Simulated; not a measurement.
# C₃H₈OSi: a spread of methods and bases

How do the results and run time of C₃H₈OSi respond when the settings are drawn wide?

Program: an electronic-structure code, Gaussian basis. Level of theory: the settings change from run to run. These are calculated values, not measurements.

### 1 The geometry

An earlier PBE0-D4 in a triple-zeta def2 set relaxation fixed the geometry.

SMILES `CC(C)O[SiH]`, 13 atoms, charge 0, spin multiplicity 1.

Atoms are counted from 1 here; the program's logs count them from 0.

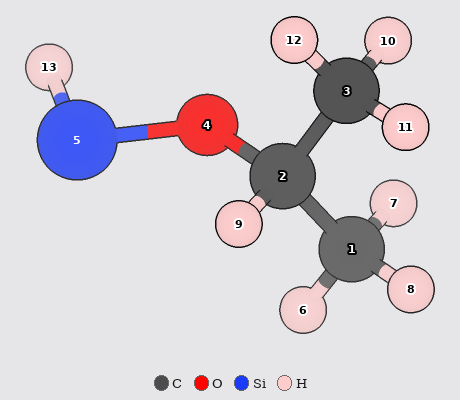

The structure; carbon dark grey, oxygen red, silicon blue, hydrogen pink; atoms are numbered from 1 in the order of the file.

### 2 BLYP/x2c-TZVPPall

This run has D4 dispersion.

The input, in.yaml:

```yaml
crystal:
  periodic: [false, false, false]
  atoms:
    - {symbol: C, position_ang: [-1.121986, -0.401193, -0.890435]}
    - {symbol: C, position_ang: [-0.173724, -0.115731, 0.253212]}
    - {symbol: C, position_ang: [1.004899, -1.063593, 0.285547]}
    - {symbol: O, position_ang: [0.320256, 1.215470, 0.109679]}
    - {symbol: Si, position_ang: [0.061508, 2.381544, 1.244172]}
    - {symbol: H, position_ang: [-1.962366, 0.295680, -0.879227]}
    - {symbol: H, position_ang: [-0.602135, -0.298362, -1.845878]}
    - {symbol: H, position_ang: [-1.515862, -1.417255, -0.815968]}
    - {symbol: H, position_ang: [-0.722399, -0.187592, 1.205111]}
    - {symbol: H, position_ang: [1.582961, -0.977963, -0.637602]}
    - {symbol: H, position_ang: [0.662745, -2.095854, 0.387623]}
    - {symbol: H, position_ang: [1.662833, -0.834081, 1.126065]}
    - {symbol: H, position_ang: [0.823570, 3.464329, 0.472500]}
basis:
  gaussian: {orbitals: x2c-TZVPPall}
hamiltonian: {xc: {name: BLYP}, dispersion: d4}
output: {forces: true}
```

Command:

```bash
dft run in.yaml --threads 4 --pin off --events-out ev --progress --plain --max-ram 10444MiB
```

Standard output, cut to the lines that bear on the results:

```text
Functional definition: BLYP
  name "BLYP"
  cite "Becke, Phys. Rev. A 38, 3098 (1988) doi:10.1103/PhysRevA.38.3098"
  cite "Lee, Yang & Parr, Phys. Rev. B 37, 785 (1988) doi:10.1103/PhysRevB.37.785"
[...]
1465 factors; their error is unknown
[...]
mean field -13185.37328674 eV, -484.5535309207 hartree, gradient 1.8e-5 eV, S^2 0.000000; 0 other end points of the search recorded, 0 dependent functions left out
[...]
reference -13185.37369546 eV, -484.5535459410 hartree; 24, 24 occupied and 254, 254 virtual orbitals, 1465 factors
Total energy: -13185.97610482 eV, -484.5756840765 hartree
Relativity: scalar
Atom 0 at    -1.121986    -0.401193    -0.890435 Å, force    -0.206135    -0.046914    -0.213236 eV/Å
Atom 1 at    -0.173724    -0.115731     0.253212 Å, force    -0.256079    -0.425771     0.222977 eV/Å
Atom 2 at     1.004899    -1.063593     0.285547 Å, force     0.235049    -0.184674     0.030630 eV/Å
Atom 3 at     0.320256     1.215470     0.109679 Å, force     0.360842     0.269599    -0.503949 eV/Å
Atom 4 at     0.061508     2.381544     1.244172 Å, force    -0.150511     0.493194     0.553538 eV/Å
Atom 5 at    -1.962366     0.295680    -0.879227 Å, force    -0.125632     0.091094    -0.012345 eV/Å
Atom 6 at    -0.602135    -0.298362    -1.845878 Å, force     0.054961     0.010138    -0.147225 eV/Å
Atom 7 at    -1.515862    -1.417255    -0.815968 Å, force    -0.068177    -0.141507    -0.004833 eV/Å
Atom 8 at    -0.722399    -0.187592     1.205111 Å, force    -0.083187    -0.029782     0.133857 eV/Å
Atom 9 at     1.582961    -0.977963    -0.637602 Å, force     0.097188    -0.003062    -0.123834 eV/Å
Atom 10 at     0.662745    -2.095854     0.387623 Å, force    -0.030031    -0.153619     0.016238 eV/Å
Atom 11 at     1.662833    -0.834081     1.126065 Å, force     0.103636     0.019494     0.114291 eV/Å
Atom 12 at     0.823570     3.464329     0.472500 Å, force     0.068077     0.101812    -0.066106 eV/Å
Dipole moment:    -0.087638    -0.321058    -0.022567 e Å
```

It took 3.1 s on 4 threads of Arm Neoverse V2, shared host.

Largest force 0.757 eV/Å, dipole 1.60 D.

### 3 B97M-V/def2-mTZVP

Options: atoms shaken by 0.15 Å.

The input, in.yaml:

```yaml
crystal:
  periodic: [false, false, false]
  atoms:
    - {symbol: C, position_ang: [-1.214643, -0.609748, -0.740397]}
    - {symbol: C, position_ang: [-0.215006, -0.173725, 0.005520]}
    - {symbol: C, position_ang: [1.288276, -1.367158, 0.392735]}
    - {symbol: O, position_ang: [0.349508, 1.223020, 0.130905]}
    - {symbol: Si, position_ang: [0.112746, 2.290536, 1.374128]}
    - {symbol: H, position_ang: [-2.094771, 0.313791, -0.950593]}
    - {symbol: H, position_ang: [-0.741966, -0.566720, -1.917092]}
    - {symbol: H, position_ang: [-1.300715, -1.103235, -0.844734]}
    - {symbol: H, position_ang: [-0.846222, -0.171488, 1.287416]}
    - {symbol: H, position_ang: [1.538940, -0.844676, -0.431204]}
    - {symbol: H, position_ang: [1.047751, -1.885341, 0.383486]}
    - {symbol: H, position_ang: [1.636215, -1.058417, 1.122449]}
    - {symbol: H, position_ang: [0.678763, 3.318365, 0.444080]}
basis:
  gaussian: {orbitals: def2-mTZVP}
hamiltonian: {xc: {name: B97M-V}}
```

Same command.

Standard output, cut to the lines that bear on the results:

```text
Functional definition: B97M-V
  name "B97M-V"
  cite "Mardirossian & Head-Gordon, J. Chem. Phys. 142, 074111 (2015) doi:10.1063/1.4907719"
  cite "Becke, J. Chem. Phys. 107, 8554 (1997) doi:10.1063/1.475007"
  cite "Vydrov & Van Voorhis, J. Chem. Phys. 133, 244103 (2010) doi:10.1063/1.3521275"
  # Of w^i u^j: cxij and so on, Table III.
[...]
  gx(w, u) = cx00 + cx01*u + cx02*u^2 + (cx10 + cx11*u)*w
  gss(w, u) = css00 + css02*u^2 + css10*w + (css32*w^3 + css42*w^4)*u^2
  gos(w, u) = cos00 + cos01*u + cos03*u^3 + cos10*w + cos32*w^3*u^2
[...]
      + integral(e_c_pw_mod_opposite_spin*gos(b97_w_opposite, b97_u_opposite)) + vv10(b, c)
1270 factors; their error is unknown
[...]
mean field -13119.51419421 eV, -482.1332539110 hartree, gradient 9.3e-6 eV, S^2 0.000000; 0 other end points of the search recorded, 0 dependent functions left out
reference -13119.51426084 eV, -482.1332563598 hartree; 24, 24 occupied and 103, 103 virtual orbitals, 1270 factors
Total energy: -13119.51426084 eV, -482.1332563598 hartree
```

Wall time 5.5 s (4 threads of Arm Neoverse V2, shared host).

### 4 PBE0-DH/cc-pVTZ-DK

This run has the search for lower states set to full.

The input, in.yaml:

```yaml
crystal:
  periodic: [false, false, false]
  atoms:
    - {symbol: C, position_ang: [-1.121986, -0.401193, -0.890435]}
    - {symbol: C, position_ang: [-0.173724, -0.115731, 0.253212]}
    - {symbol: C, position_ang: [1.004899, -1.063593, 0.285547]}
    - {symbol: O, position_ang: [0.320256, 1.215470, 0.109679]}
    - {symbol: Si, position_ang: [0.061508, 2.381544, 1.244172]}
    - {symbol: H, position_ang: [-1.962366, 0.295680, -0.879227]}
    - {symbol: H, position_ang: [-0.602135, -0.298362, -1.845878]}
    - {symbol: H, position_ang: [-1.515862, -1.417255, -0.815968]}
    - {symbol: H, position_ang: [-0.722399, -0.187592, 1.205111]}
    - {symbol: H, position_ang: [1.582961, -0.977963, -0.637602]}
    - {symbol: H, position_ang: [0.662745, -2.095854, 0.387623]}
    - {symbol: H, position_ang: [1.662833, -0.834081, 1.126065]}
    - {symbol: H, position_ang: [0.823570, 3.464329, 0.472500]}
basis:
  gaussian: {orbitals: cc-pVTZ-DK}
hamiltonian: {xc: {name: PBE0-DH}}
scf: {lower_state_search: full}
output: {forces: true}
```

The command is unchanged.

Standard output, cut to the lines that bear on the results:

```text
Functional definition: PBE0-DH
  name "PBE0-DH"
  cite "Brémond & Adamo, J. Chem. Phys. 135, 024106 (2011) doi:10.1063/1.3604569"
  cite "Perdew, Burke & Ernzerhof, Phys. Rev. Lett. 77, 3865 (1996) doi:10.1103/PhysRevLett.77.3865"
[...]
1513 factors; integrals over basis functions are off by at most 1.2e-3 eV
[...]
mean field -13173.60239969 eV, -484.1209588001 hartree, gradient 3.6e-6 eV, S^2 0.000000; 0 other end points of the search recorded, 0 dependent functions left out
9 core orbitals not correlated: weight in the atoms' cores, before any rotation towards them, 1.000 or more for the frozen orbitals, at most 0.000 for the correlated occupied ones
reference -13173.60242073 eV, -484.1209595735 hartree; 15, 15 occupied and 242, 242 virtual orbitals, 1513 factors
second order -29.04091056 eV of doubles, -0.00000000 eV of singles
[...]
Atom 3 at     0.320256     1.215470     0.109679 Å, force    -0.050736    -0.188785    -0.014472 eV/Å
Atom 4 at     0.061508     2.381544     1.244172 Å, force     0.039403     0.061715    -0.037514 eV/Å
Atom 5 at    -1.962366     0.295680    -0.879227 Å, force     0.117218    -0.092227     0.001692 eV/Å
Atom 6 at    -0.602135    -0.298362    -1.845878 Å, force    -0.063150    -0.010176     0.135564 eV/Å
Atom 7 at    -1.515862    -1.417255    -0.815968 Å, force     0.054588     0.131157    -0.006582 eV/Å
Atom 8 at    -0.722399    -0.187592     1.205111 Å, force     0.083668     0.010331    -0.145347 eV/Å
Atom 9 at     1.582961    -0.977963    -0.637602 Å, force    -0.084621    -0.003769     0.123683 eV/Å
Atom 10 at     0.662745    -2.095854     0.387623 Å, force     0.040187     0.135403    -0.014274 eV/Å
Atom 11 at     1.662833    -0.834081     1.126065 Å, force    -0.092046    -0.027084    -0.114338 eV/Å
Atom 12 at     0.823570     3.464329     0.472500 Å, force    -0.042844    -0.054066     0.047125 eV/Å
Dipole moment:    -0.075385    -0.301420    -0.033722 e Å
```

Wall time 17 s (4 threads of Arm Neoverse V2, shared host); peak memory 0.9 GiB.

Largest force 0.196 eV/Å, dipole 1.50 D.

### 5 BLYP/aug-pcseg-2

Set apart from the defaults: charge +1, multiplicity 2, D3(BJ) with three-body dispersion.

in.yaml, as its differences from that of step 4:

```diff
@@ -17,5 +17,6 @@
 basis:
-  gaussian: {orbitals: cc-pVTZ-DK}
-hamiltonian: {xc: {name: PBE0-DH}}
-scf: {lower_state_search: full}
+  gaussian: {orbitals: aug-pcseg-2}
+total_charge: 1
+magnetization: {spin_polarized: true, initial_magnetization: 1}
+hamiltonian: {xc: {name: BLYP}, dispersion: d3bjatm}
 output: {forces: true}
```

The command is unchanged.

Standard output, cut to the lines that bear on the results:

```text
Functional definition: BLYP
  name "BLYP"
  cite "Becke, Phys. Rev. A 38, 3098 (1988) doi:10.1103/PhysRevA.38.3098"
  cite "Lee, Yang & Parr, Phys. Rev. B 37, 785 (1988) doi:10.1103/PhysRevB.37.785"
[...]
1629 factors; their error is unknown
[...]
mean field -13158.01503155 eV, -483.5481335865 hartree, gradient 1.4e-5 eV, S^2 0.754280; 3 other end points of the search recorded, 0 dependent functions left out
[...]
reference -13158.01546281 eV, -483.5481494352 hartree; 24, 23 occupied and 394, 395 virtual orbitals, 1629 factors
Total energy: -13158.59588889 eV, -483.5694796999 hartree
Atom 0 at    -1.121986    -0.401193    -0.890435 Å, force    -0.236515     0.139958    -0.322051 eV/Å
Atom 1 at    -0.173724    -0.115731     0.253212 Å, force    -0.660040    -2.230239    -0.064736 eV/Å
Atom 2 at     1.004899    -1.063593     0.285547 Å, force     0.415682    -0.063279     0.038434 eV/Å
Atom 3 at     0.320256     1.215470     0.109679 Å, force    -0.299575     2.181897     1.784972 eV/Å
Atom 4 at     0.061508     2.381544     1.244172 Å, force     0.908742    -0.318674    -1.835761 eV/Å
Atom 5 at    -1.962366     0.295680    -0.879227 Å, force    -0.165367     0.063682    -0.033988 eV/Å
Atom 6 at    -0.602135    -0.298362    -1.845878 Å, force     0.033130    -0.032826    -0.116556 eV/Å
Atom 7 at    -1.515862    -1.417255    -0.815968 Å, force     0.008833    -0.060323     0.053318 eV/Å
Atom 8 at    -0.722399    -0.187592     1.205111 Å, force     0.009486     0.038969     0.003061 eV/Å
Atom 9 at     1.582961    -0.977963    -0.637602 Å, force     0.063453    -0.042478    -0.099789 eV/Å
Atom 10 at     0.662745    -2.095854     0.387623 Å, force    -0.072477    -0.035139     0.008350 eV/Å
Atom 11 at     1.662833    -0.834081     1.126065 Å, force     0.125934    -0.026930     0.127131 eV/Å
Atom 12 at     0.823570     3.464329     0.472500 Å, force    -0.131284     0.385383     0.457616 eV/Å
Dipole moment:    -0.089568     0.828410     0.633034 e Å
```

Run time: 18 s. Hardware: 4 threads of Arm Neoverse V2, shared host; peak memory 1.2 GiB.

Largest force 2.835 eV/Å, ⟨S²⟩ 0.754.

### 6 revPBE0/ANO-RCC-VTZP

This run has density fitting with def2-universal-jkfit, D4 dispersion.

in.yaml, as its differences from that of step 5:

```diff
@@ -17,6 +17,4 @@
 basis:
-  gaussian: {orbitals: aug-pcseg-2}
-total_charge: 1
-magnetization: {spin_polarized: true, initial_magnetization: 1}
-hamiltonian: {xc: {name: BLYP}, dispersion: d3bjatm}
+  gaussian: {orbitals: ANO-RCC-VTZP, fitting: {mean_field: def2-universal-jkfit}}
+hamiltonian: {xc: {name: revPBE0}, dispersion: d4}
 output: {forces: true}
```

Same command.

Standard output, cut to the lines that bear on the results:

```text
Functional definition: revPBE0
  name "revPBE0"
  cite "Zhang & Yang, Phys. Rev. Lett. 80, 890 (1998) doi:10.1103/PhysRevLett.80.890"
  cite "Adamo & Barone, J. Chem. Phys. 110, 6158 (1999) doi:10.1063/1.478522"
  cite "Perdew, Burke & Ernzerhof, Phys. Rev. Lett. 77, 3865 (1996) doi:10.1103/PhysRevLett.77.3865"
[...]
574 factors; integrals over basis functions are off by at most 5.8e-1 eV
[...]
mean field -13183.79184908 eV, -484.4954141584 hartree, gradient 7.0e-5 eV, S^2 0.000000; 0 other end points of the search recorded, 0 dependent functions left out
[...]
reference -13183.79191089 eV, -484.4954164300 hartree; 24, 24 occupied and 242, 242 virtual orbitals, 574 factors
Total energy: -13184.41853732 eV, -484.5184445267 hartree
Relativity: scalar
Atom 0 at    -1.121986    -0.401193    -0.890435 Å, force    -0.082138    -0.014663    -0.100668 eV/Å
[...]
Atom 3 at     0.320256     1.215470     0.109679 Å, force     0.084761    -0.070406    -0.194200 eV/Å
Atom 4 at     0.061508     2.381544     1.244172 Å, force    -0.048063     0.167102     0.181741 eV/Å
Atom 5 at    -1.962366     0.295680    -0.879227 Å, force     0.016786    -0.013047    -0.000158 eV/Å
Atom 6 at    -0.602135    -0.298362    -1.845878 Å, force    -0.014973    -0.004458     0.019290 eV/Å
Atom 7 at    -1.515862    -1.417255    -0.815968 Å, force     0.007727     0.018933    -0.001135 eV/Å
Atom 8 at    -0.722399    -0.187592     1.205111 Å, force     0.017395    -0.002066    -0.032481 eV/Å
Atom 9 at     1.582961    -0.977963    -0.637602 Å, force    -0.010888    -0.005939     0.021574 eV/Å
Atom 10 at     0.662745    -2.095854     0.387623 Å, force     0.006010     0.019248    -0.001932 eV/Å
Atom 11 at     1.662833    -0.834081     1.126065 Å, force    -0.012754    -0.003944    -0.016745 eV/Å
Atom 12 at     0.823570     3.464329     0.472500 Å, force     0.008577     0.019363    -0.004685 eV/Å
Dipole moment:    -0.072869    -0.312616    -0.044651 e Å
```

Run time: 5.5 s. Hardware: 4 threads of Arm Neoverse V2, shared host; peak memory 0.63 GiB.

Largest force 0.252 eV/Å, dipole 1.56 D.

(Continued in part 2 of 2.)
